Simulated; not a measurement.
# Atoms in Sr₂MoO₄

Sr₂MoO₄ (space group I4/mmm, No. 139), with a = 3.856 Å and c = 12.688 Å. The picture shows the structure after relaxing cell and atoms with PBEsol with D3(BJ) dispersion.

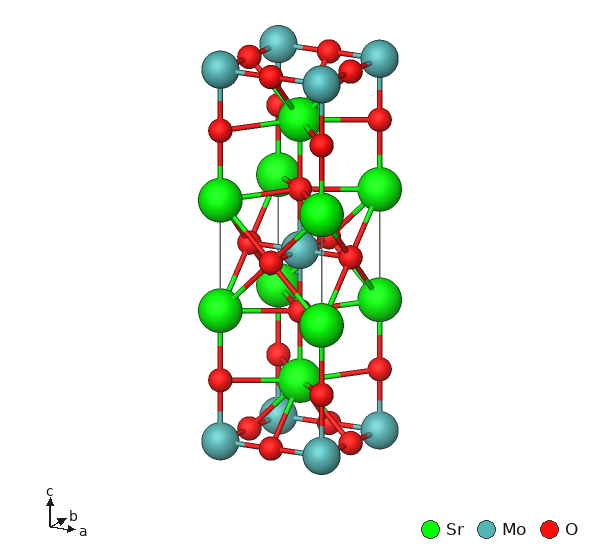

The picture shows more atoms than one cell owns: a corner is shared by eight cells, an edge by four and a face by two. That gives:

| element | place | drawn | share of each | atoms |
| --- | --- | --- | --- | --- |
| Sr | on an edge | 8 | 1/4 | 2 |
| Sr | inside | 2 | 1 | 2 |
| Mo | at a corner | 8 | 1/8 | 1 |
| Mo | inside | 1 | 1 | 1 |
| O | on an edge | 16 | 1/4 | 4 |
| O | on a face | 4 | 1/2 | 2 |
| O | inside | 2 | 1 | 2 |

So the cell holds 4 Sr, 2 Mo and 8 O, which is two formula units of Sr₂MoO₄.

Its volume is 188.68 Å³ and the atoms in it weigh 670.37 u, so the density is 670.37 × 1.6605 / 188.68 = 5.90 g/cm³.

The run (cell relaxation, PBEsol+D3(BJ), Sr2MoO4, 7 atoms, k-mesh 12×12×12, cutoff 420 eV) took 43 s on 8 threads of Arm Neoverse V2, shared host.
